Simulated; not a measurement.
**Molecular dynamics, with input and output: LaYCo8B2 (part 1 of 6)**

- system: LaYCo8B2 (disordered cell, 12 atoms in the cell)
- method: DFT PBEsol, scalar-relativistic, plane waves, PAW, spin-polarised

The structure derives from a Materials Project entry. It belongs to a series of runs on one base structure; here: melt, thermostat set to 2760 K. Figures and captions count atoms from 1; the log counts them from 0 in places.

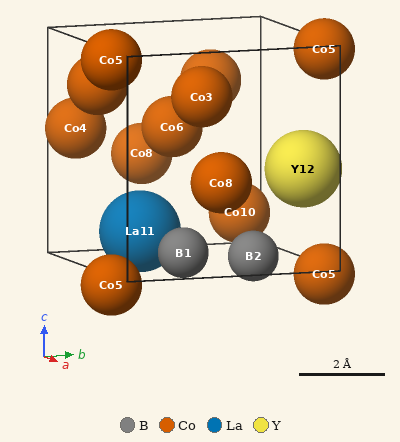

The input geometry (spheres-only view of the cell of the calculation, seen slightly off an axis; atoms are numbered from 1 in the order of the input). An atom can appear more than once, as a periodic image.

### Input file
```yaml
crystal:
  lattice:
    - [5.3960705663, 0.0, 0.0]
    - [0.0, 5.3960705663, 0.0]
    - [0.0, 0.0, 5.3960705663]
  atoms:
    - { symbol: B, position: [0.8462042784, 0.3191172129, 0.0944257481] }
    - { symbol: B, position: [0.8974358175, 0.6291948851, 0.0711797585] }
    - { symbol: Co, position: [0.7781037976, 0.432043831, 0.7726576124], spin: 1.013 }
    - { symbol: Co, position: [0.1560731999, 0.07209839, 0.5698029635], spin: 1.013 }
    - { symbol: Co, position: [0.8636173198, 0.9752218647, -0.0303139105], spin: 1.013 }
    - { symbol: Co, position: [0.4022905137, 0.4328260669, 0.5908855269], spin: 1.013 }
    - { symbol: Co, position: [0.5009964134, 0.0459975452, 0.8099086078], spin: 1.013 }
    - { symbol: Co, position: [-0.0437155143, 0.4570303464, 0.412419551], spin: 1.013 }
    - { symbol: Co, position: [0.1504511459, 0.7076230663, 0.7519099223], spin: 1.013 }
    - { symbol: Co, position: [0.2615469873, 0.8015210229, 0.1732414335], spin: 1.013 }
    - { symbol: La, position: [0.3352930577, 0.3073631042, 0.123265067] }
    - { symbol: "Y", position: [0.7231473258, 0.9296110824, 0.4215656508], spin: 0.11 }
basis:
  ecutwfc: 420
kpoints:
  mp_grid: { grid: [1, 1, 1] }
hamiltonian:
  xc: pbesol
scf:
  occupations: { method: gaussian, width: 0.1 }
  lower_state_search: "off"
  convergence: { dr2_threshold: 1.0e-06 }
output:
  forces: true
  stress: true
  eigenvalues: true
  populations: true
magnetization:
  spin_polarized: true
md:
  timestep: 2.0
  n_steps: 240
  ensemble: nvt_langevin
  friction: 0.04
  temperature: 2760
  initial_velocities: maxwell_boltzmann
  seed: 157863
```

Run on 8 threads of Arm Neoverse V2, 24 GiB of memory available, shared host.

Launch command:
```bash
dft run input.yaml --threads 8 --pin off --max-ram 14336MiB --backend cpu --events-out ev --progress --plain --runs-dir out
```

### Log
```
Warning: md: disabling space-group detection — thermal motion breaks the input geometry's symmetry, so no spatial operation reduces the k-mesh or symmetrises the density; time reversal is kept, so that k and −k are solved as one point where they differ and the mesh holds both, and exact exchange and, on two spinor components, a DFT+U term hold to it where the run has them: on two components no moment then forms, and a state that bears one, which a typed moment (crystal.atoms[].spin; refused beside efield: under a hybrid functional) reaches, can lie lower, under hf by electronvolts; crystal.symmetry.detect: false (a key that needs symmetry detection or time reversal refuses this as the deck is read) with time_reversal: false beside it drops time reversal too
Warning: scf.convergence.dr2_threshold = 1e-6 eV is looser than this run's default, which is 1e-7 eV or tighter. The error in the forces grows as the threshold's square root, so leave the key out unless less accurate forces are enough
Warning: output.stress: scf.convergence.dr2_threshold = 1e-6 eV is looser than the 1.2e-9 eV advised for a printed stress (1e-10 eV for each atom of the cell: 12). What an SCF threshold leaves in a stress goes as its square root, and in the free energy as the threshold itself, and one threshold admits the most on a small cell: of the crystals measured, under no hybrid functional and no lock of the moments, on runs that ended without the residual-converged pass, on stresses that held no estimate of that error, the worst erred by over 100 MPa in a component at 1e-7 eV an atom and by under 5 at 1e-10. Set scf.convergence.dr2_threshold to 1.2e-9 eV or tighter. The threshold is an SCF's pass mark: one that does not reach it within its budget of iterations ends unconverged, or closes short of it on a stop that the run arms, and scf.convergence.dr2_threshold's page says what that costs each kind of run
La: projections on atomic orbitals take those of the free atom [Kr 4d10] 4f0 5s2 5p6 5d1 6s2, of charge +0.00 (hamiltonian.pseudopotentials.projection_atoms); the dataset's partial waves leave at most 1.9e-5 of an orbital's norm unspanned inside its sphere
Engine: dft, aarch64-unknown-linux-gnu
Pseudopotentials: kind: paw
Pseudopotential: B, paw, valence charge 3, recommended cutoff 420 eV (normal), B.paw
Pseudopotential: Co, paw, valence charge 17, recommended cutoff 420 eV (normal), Co.paw
Pseudopotential: La, paw, valence charge 11, recommended cutoff 420 eV (normal), La.paw
Pseudopotential: Y, paw, valence charge 11, recommended cutoff 420 eV (normal), Y.paw
Functional definition: PBEsol
  exchange = pbesol_x
  correlation = pbesol_c
Crystal: 12 atoms, lattice volume = 157.121 Å³
Basis set: ecut = 420 eV, 3071 PW (Γ), exchange–correlation on 80×80×80 points (8 copies of the dense FFT grid, shifted against one another)
Bands: 104, of which v1, the nominal top of the filled ones, is band 82 counted from 1 (81 counted from 0)
Symmetry: 1 space group operations
k-points: 1
Non-local potential: B, projectors of the file, l = 0: 2, l = 1: 2, l = 2: 1
Non-local potential: Co, projectors of the file, l = 0: 3, l = 1: 2, l = 2: 3, l = 3: 1
Non-local potential: La, projectors of the file, l = 0: 3, l = 1: 2, l = 2: 2, l = 3: 3
Non-local potential: Y, projectors of the file, l = 0: 3, l = 1: 2, l = 2: 2, l = 3: 1
PAW form: soft (Blöchl's): semilocal exchange-correlation on the pseudo side does not see the compensation charge
PAW frozen core: B, regenerated for the run's functional, and the local potential with it (the file was generated under x = pbe(κ = 0.804, μ = 0.2195149727645171), c = pbe(β = 0.06672455060314922))
PAW frozen core: Co, regenerated for the run's functional, and the local potential with it (the file was generated under x = pbe(κ = 0.804, μ = 0.2195149727645171), c = pbe(β = 0.06672455060314922))
PAW frozen core: La, regenerated for the run's functional, and the local potential with it (the file was generated under x = pbe(κ = 0.804, μ = 0.2195149727645171), c = pbe(β = 0.06672455060314922))
PAW frozen core: Y, regenerated for the run's functional, and the local potential with it (the file was generated under x = pbe(κ = 0.804, μ = 0.2195149727645171), c = pbe(β = 0.06672455060314922))
PAW one-centre angular grid: B, 110 points (default); XC on 64 Gauss nodes
PAW one-centre angular grid: Co, 590 points (default); XC on 64 Gauss nodes
PAW one-centre angular grid: La, 590 points (default); XC on 64 Gauss nodes
PAW one-centre angular grid: Y, 590 points (default); XC on 64 Gauss nodes
Initial density: superposition of atomic densities (chi_scale 0.1, normalization cell, long waves kept (reshape's long-wave potential 0.00 eV rms))
Starting moments: Σ|m| = 8.214 μB on 9 of 12 sites
Initial wavefunctions: pseudopotential atomic-orbital guess
Functional: x = pbesol(κ = 0.804, μ = 0.12345679012345678), c = pbesol(β = 0.046)
SCF iter   1: F=—  HF=-51009.023181 eV  |F-HF|=—  |Δ(HF+E_count)|=         —  Δρ=1.34e-1 (↑9.96e-2 ↓1.34e-1)  dr2=8.22e1  dr2_m=1.93e0  M=6.208 μB ∫|m|=7.087 μB  β_m=0.30  ethr=3.10e-3  ⟨swp⟩=5.0  Hψ=685  notcnv=0
preconditioner: auto → Resta (q_TF=auto, 2.748 Å⁻¹)  ε∞=19.7  [insulator: Δε(μ)=0.153 eV  Ē_g=6.714 eV  σ=0.100 eV  W_gap=0.71  n_scr=56 (ndim 8)  ℏωp=29.0 eV  f_vac=0.000  D(μ)=10.25/eV (n_scr^D=92)  ε∞_Penn≈19.7]
spin=Collinear: Resta preconditioning applied to the charge; magnetization (m = ρ↑ − ρ↓) channel mixes plain (no charge-response kernel on spin).
SCF iter   2: F=—  HF=-51011.943113 eV  |F-HF|=—  |Δ(HF+E_count)|=    2.92e0  Δρ=2.22e-1 (↑1.31e-1 ↓2.22e-1)  dr2=1.61e2  dr2_m=4.54e0  M=5.980 μB ∫|m|=6.680 μB  β_m=0.30  ethr=3.10e-3  ⟨swp⟩=3.0  Hψ=519  notcnv=0  defer=24
preconditioner: auto → Kerker (q_TF=auto, 2.748 Å⁻¹)  [metal: Δε(μ)=0.082 eV  Ē_g=7.212 eV  σ=0.100 eV  W_gap=0.44  n_scr=56 (ndim 8)  ℏωp=29.0 eV  f_vac=0.000  D(μ)=19.00/eV (n_scr^D=256)]
spin=Collinear: Kerker preconditioning applied to the charge; magnetization (m = ρ↑ − ρ↓) channel mixes plain (no charge-response kernel on spin).
SCF iter   3: F=—  HF=-51004.930780 eV  |F-HF|=—  |Δ(HF+E_count)|=    7.01e0  Δρ=1.00e-1 (↑4.58e-2 ↓1.00e-1)  dr2=2.94e1  dr2_m=2.36e0  M=6.821 μB ∫|m|=7.619 μB  β_m=0.30  ethr=3.10e-3  ⟨swp⟩=3.0  Hψ=429  notcnv=0  defer=30
SCF iter   4: F=—  HF=-51004.054003 eV  |F-HF|=—  |Δ(HF+E_count)|=   8.77e-1  Δρ=6.86e-2 (↑3.79e-2 ↓6.86e-2)  dr2=1.05e1  dr2_m=2.26e0  M=7.758 μB ∫|m|=8.605 μB  β_m=0.30  ethr=3.10e-3  ⟨swp⟩=3.0  Hψ=295  notcnv=0  defer=25
SCF iter   5: F=—  HF=-51003.788092 eV  |F-HF|=—  |Δ(HF+E_count)|=   2.66e-1  Δρ=4.93e-2 (↑3.30e-2 ↓4.93e-2)  dr2=6.21e0  dr2_m=1.10e0  M=7.912 μB ∫|m|=8.801 μB  β_m=0.30  ethr=3.10e-3  ⟨swp⟩=2.0  Hψ=252  notcnv=0  defer=25
SCF iter   6: F=—  HF=-51003.520309 eV  |F-HF|=—  |Δ(HF+E_count)|=   2.68e-1  Δρ=4.20e-2 (↑2.71e-2 ↓4.20e-2)  dr2=3.86e0  dr2_m=8.90e-1  M=8.000 μB ∫|m|=9.038 μB  β_m=0.30  ethr=3.10e-3  ⟨swp⟩=2.5  Hψ=262  notcnv=0  defer=25
SCF iter   7: F=—  HF=-51003.487044 eV  |F-HF|=—  |Δ(HF+E_count)|=   3.33e-2  Δρ=3.08e-2 (↑2.30e-2 ↓3.08e-2)  dr2=1.85e0  dr2_m=5.86e-1  M=7.998 μB ∫|m|=9.057 μB  β_m=0.30  ethr=2.35e-3  ⟨swp⟩=2.5  Hψ=260  notcnv=0  defer=23
SCF iter   8: F=—  HF=-51003.451955 eV  |F-HF|=—  |Δ(HF+E_count)|=   3.51e-2  Δρ=2.17e-2 (↑1.56e-2 ↓2.17e-2)  dr2=6.38e-1  dr2_m=3.59e-1  M=8.000 μB ∫|m|=9.213 μB  β_m=0.30  ethr=1.13e-3  ⟨swp⟩=2.0  Hψ=204  notcnv=0  defer=23
SCF iter   9: F=—  HF=-51003.441936 eV  |F-HF|=—  |Δ(HF+E_count)|=   1.00e-2  Δρ=1.37e-2 (↑1.37e-2 ↓1.08e-2)  dr2=1.20e-1  dr2_m=1.91e-1  M=8.000 μB ∫|m|=9.253 μB  β_m=0.30  ethr=3.89e-4  ⟨swp⟩=2.0  Hψ=204  notcnv=0  defer=23
Mixer restart at iter 9: flushing history
spin-set hold released at iteration 9 (site moments contracting): the magnetisation degrees of freedom join the quasi-Newton model from the next iteration; the mixer history was flushed
SCF iter  10: F=—  HF=-51003.455448 eV  |F-HF|=—  |Δ(HF+E_count)|=   1.35e-2  Δρ=1.60e-2 (↑9.63e-3 ↓1.60e-2)  dr2=2.55e-1  dr2_m=1.86e-1  M=8.000 μB ∫|m|=9.339 μB  β_m=0.54  ethr=7.32e-5  ⟨swp⟩=2.0  Hψ=365  notcnv=0  defer=23
SCF iter  11: F=—  HF=-51003.544690 eV  |F-HF|=—  |Δ(HF+E_count)|=   8.92e-2  Δρ=2.80e-2 (↑1.52e-2 ↓2.80e-2)  dr2=2.14e0  dr2_m=1.38e-1  M=8.000 μB ∫|m|=9.368 μB  β_m=0.14  ethr=7.32e-5  ⟨swp⟩=2.0  Hψ=369  notcnv=0  defer=23  recentre
SCF iter  12: F=—  HF=-51003.464803 eV  |F-HF|=—  |Δ(HF+E_count)|=   7.99e-2  Δρ=7.98e-3 (↑7.94e-3 ↓7.98e-3)  dr2=7.35e-2  dr2_m=7.44e-2  M=8.000 μB ∫|m|=9.407 μB  β_m=0.27  ethr=7.32e-5  ⟨swp⟩=2.0  Hψ=389  notcnv=0  defer=23
SCF iter  13: F=—  HF=-51003.486578 eV  |F-HF|=—  |Δ(HF+E_count)|=   2.18e-2  Δρ=6.18e-3 (↑4.55e-3 ↓6.18e-3)  dr2=1.30e-1  dr2_m=1.05e-2  M=8.000 μB ∫|m|=9.596 μB  β_m=0.25  ethr=4.48e-5  ⟨swp⟩=2.0  Hψ=317  notcnv=0  defer=25
SCF iter  14: F=—  HF=-51003.480881 eV  |F-HF|=—  |Δ(HF+E_count)|=   5.70e-3  Δρ=4.15e-3 (↑1.64e-3 ↓4.15e-3)  dr2=2.58e-2  dr2_m=9.28e-3  M=8.000 μB ∫|m|=9.609 μB  β_m=0.35  ethr=4.48e-5  ⟨swp⟩=1.5  Hψ=204  notcnv=0  defer=25
SCF iter  15: F=—  HF=-51003.480971 eV  |F-HF|=—  |Δ(HF+E_count)|=   8.91e-5  Δρ=3.29e-3 (↑3.29e-3 ↓2.56e-3)  dr2=3.22e-2  dr2_m=3.32e-3  M=8.000 μB ∫|m|=9.602 μB  β_m=0.32  ethr=1.58e-5  ⟨swp⟩=2.0  Hψ=225  notcnv=0  defer=25
SCF iter  16: F=—  HF=-51003.479881 eV  |F-HF|=—  |Δ(HF+E_count)|=   1.09e-3  Δρ=2.77e-3 (↑9.29e-4 ↓2.77e-3)  dr2=9.20e-3  dr2_m=3.74e-3  M=8.000 μB ∫|m|=9.611 μB  β_m=0.66  ethr=1.58e-5  ⟨swp⟩=1.5  Hψ=218  notcnv=0  defer=25
SCF iter  17: F=—  HF=-51003.482753 eV  |F-HF|=—  |Δ(HF+E_count)|=   2.87e-3  Δρ=4.22e-3 (↑2.05e-3 ↓4.22e-3)  dr2=4.33e-2  dr2_m=2.87e-3  M=8.000 μB ∫|m|=9.594 μB  β_m=0.53  ethr=5.61e-6  ⟨swp⟩=2.0  Hψ=257  notcnv=0  defer=25  recentre
SCF iter  18: F=—  HF=-51003.481276 eV  |F-HF|=—  |Δ(HF+E_count)|=   1.48e-3  Δρ=3.46e-3 (↑9.24e-4 ↓3.46e-3)  dr2=2.19e-2  dr2_m=3.69e-3  M=8.000 μB ∫|m|=9.605 μB  β_m=0.60  ethr=5.61e-6  ⟨swp⟩=2.0  Hψ=259  notcnv=0  defer=25
SCF iter  19: F=—  HF=-51003.482054 eV  |F-HF|=—  |Δ(HF+E_count)|=   7.78e-4  Δρ=3.01e-3 (↑1.94e-3 ↓3.01e-3)  dr2=2.74e-2  dr2_m=1.18e-3  M=8.000 μB ∫|m|=9.603 μB  β_m=0.40  ethr=5.61e-6  ⟨swp⟩=2.0  Hψ=343  notcnv=0  defer=25
SCF iter  20: F=—  HF=-51003.481744 eV  |F-HF|=—  |Δ(HF+E_count)|=   3.09e-4  Δρ=3.81e-3 (↑1.36e-3 ↓3.81e-3)  dr2=3.29e-2  dr2_m=2.59e-3  M=8.000 μB ∫|m|=9.601 μB  β_m=0.27  ethr=5.61e-6  ⟨swp⟩=2.0  Hψ=298  notcnv=0  defer=25
SCF iter  21: F=—  HF=-51003.480575 eV  |F-HF|=—  |Δ(HF+E_count)|=   1.17e-3  Δρ=8.77e-4 (↑3.06e-4 ↓8.77e-4)  dr2=1.36e-3  dr2_m=2.14e-4  M=8.000 μB ∫|m|=9.598 μB  β_m=0.55  ethr=5.61e-6  ⟨swp⟩=1.5  Hψ=209  notcnv=0  defer=25
SCF iter  22: F=—  HF=-51003.480762 eV  |F-HF|=—  |Δ(HF+E_count)|=   1.87e-4  Δρ=1.12e-3 (↑6.45e-4 ↓1.12e-3)  dr2=3.71e-3  dr2_m=1.84e-4  M=8.000 μB ∫|m|=9.596 μB  β_m=0.40  ethr=8.27e-7  ⟨swp⟩=2.0  Hψ=347  notcnv=0  defer=25  recentre
SCF iter  23: F=—  HF=-51003.480665 eV  |F-HF|=—  |Δ(HF+E_count)|=   9.77e-5  Δρ=5.76e-4 (↑1.81e-4 ↓5.76e-4)  dr2=7.23e-4  dr2_m=8.31e-5  M=8.000 μB ∫|m|=9.598 μB  β_m=0.37  ethr=8.27e-7  ⟨swp⟩=1.5  Hψ=235  notcnv=0  defer=25
SCF iter  24: F=—  HF=-51003.480716 eV  |F-HF|=—  |Δ(HF+E_count)|=   5.16e-5  Δρ=2.44e-4 (↑1.43e-4 ↓2.44e-4)  dr2=1.76e-4  dr2_m=1.61e-5  M=8.000 μB ∫|m|=9.596 μB  β_m=0.38  ethr=4.41e-7  ⟨swp⟩=1.5  Hψ=201  notcnv=0  defer=23
SCF iter  25: F=—  HF=-51003.480713 eV  |F-HF|=—  |Δ(HF+E_count)|=   3.20e-6  Δρ=1.93e-4 (↑7.17e-5 ↓1.93e-4)  dr2=7.70e-5  dr2_m=1.15e-5  M=8.000 μB ∫|m|=9.595 μB  β_m=0.42  ethr=1.07e-7  ⟨swp⟩=1.5  Hψ=195  notcnv=0  defer=23
SCF iter  26: F=—  HF=-51003.480714 eV  |F-HF|=—  |Δ(HF+E_count)|=   8.29e-7  Δρ=1.88e-4 (↑9.34e-5 ↓1.88e-4)  dr2=9.04e-5  dr2_m=7.48e-6  M=8.000 μB ∫|m|=9.595 μB  β_m=0.42  ethr=4.70e-8  ⟨swp⟩=2.0  Hψ=225  notcnv=0  defer=23
SCF iter  27: F=—  HF=-51003.480711 eV  |F-HF|=—  |Δ(HF+E_count)|=   2.74e-6  Δρ=7.78e-5 (↑3.46e-5 ↓7.78e-5)  dr2=1.16e-5  dr2_m=1.82e-6  M=8.000 μB ∫|m|=9.593 μB  β_m=0.55  ethr=4.70e-8  ⟨swp⟩=2.0  Hψ=257  notcnv=0  defer=23
SCF iter  28: F=—  HF=-51003.480715 eV  |F-HF|=—  |Δ(HF+E_count)|=   3.78e-6  Δρ=2.20e-4 (↑6.67e-5 ↓2.20e-4)  dr2=1.08e-4  dr2_m=1.00e-5  M=8.000 μB ∫|m|=9.593 μB  β_m=0.37  ethr=7.09e-9  ⟨swp⟩=2.0  Hψ=303  notcnv=0  defer=23  recentre
SCF iter  29: F=—  HF=-51003.480712 eV  |F-HF|=—  |Δ(HF+E_count)|=   3.37e-6  Δρ=5.55e-5 (↑2.02e-5 ↓5.55e-5)  dr2=6.28e-6  dr2_m=8.79e-7  M=8.000 μB ∫|m|=9.592 μB  β_m=0.40  ethr=7.09e-9  ⟨swp⟩=2.0  Hψ=349  notcnv=0  defer=23
SCF iter  30: F=—  HF=-51003.480712 eV  |F-HF|=—  |Δ(HF+E_count)|=   6.88e-7  Δρ=8.82e-5 (↑4.62e-5 ↓8.82e-5)  dr2=2.19e-5  dr2_m=1.29e-6  M=8.000 μB ∫|m|=9.592 μB  β_m=0.27  ethr=3.83e-9  ⟨swp⟩=2.0  Hψ=238  notcnv=0  defer=23  recentre
SCF iter  31: F=—  HF=-51003.480711 eV  |F-HF|=—  |Δ(HF+E_count)|=   7.61e-7  Δρ=3.84e-5 (↑1.32e-5 ↓3.84e-5)  dr2=2.90e-6  dr2_m=4.41e-7  M=8.000 μB ∫|m|=9.592 μB  β_m=0.24  ethr=3.83e-9  ⟨swp⟩=2.0  Hψ=238  notcnv=0  defer=23
SCF iter  32: F=—  HF=-51003.480711 eV  |F-HF|=—  |Δ(HF+E_count)|=   2.69e-8  Δρ=2.39e-5 (↑1.31e-5 ↓2.39e-5)  dr2=1.34e-6  dr2_m=1.43e-7  M=8.000 μB ∫|m|=9.592 μB  β_m=0.20  ethr=1.77e-9  ⟨swp⟩=2.0  Hψ=222  notcnv=0  defer=23
SCF iter  33: F=-51003.480711 eV  HF=-51003.480711 eV  |F-HF|=2.38e-7  |Δ(HF+E_count)|=   2.77e-8  Δρ=1.52e-5 (↑4.44e-6 ↓1.52e-5)  dr2=3.01e-7  dr2_m=8.69e-8  M=8.000 μB ∫|m|=9.592 μB  ethr=6.10e-10  ⟨swp⟩=10.5  Hψ=794  notcnv=0
SCF 1 converged in 33 iterations: F = -51003.480711 eV  dr2 = 3.01e-7
  greatest PAW one-centre occupation: 1.002 electrons in one spin orbital (limit 2), on the Co atom at site 8 (counted from 0), in its partial waves of l = 1
md step     0: t =     0.00 fs  T =  2530.0 K  F+E_penalty+E_count = -51003.48071115 eV  E_kin = 3.924334 eV  P_inst = 2.7464 GPa  (33 SCF iters)
Initial density: handed on by an earlier stage of this run
Starting moments: Σ|m| = 8.214 μB on 9 of 12 sites; this step starts from the density that it was given
Initial wavefunctions: those handed on with the density
iter 1 solved again at ethr=1.21e-4 eV; its pass at ethr=3.10e-3 eV (dr2=1.99e-1 eV) is discarded
```

Timing: the PBEsol dynamics run behind this (12 atoms in its input) took 6.6 min of wall time on 8 threads of Arm Neoverse V2. The machine was shared, and the program was a development build.
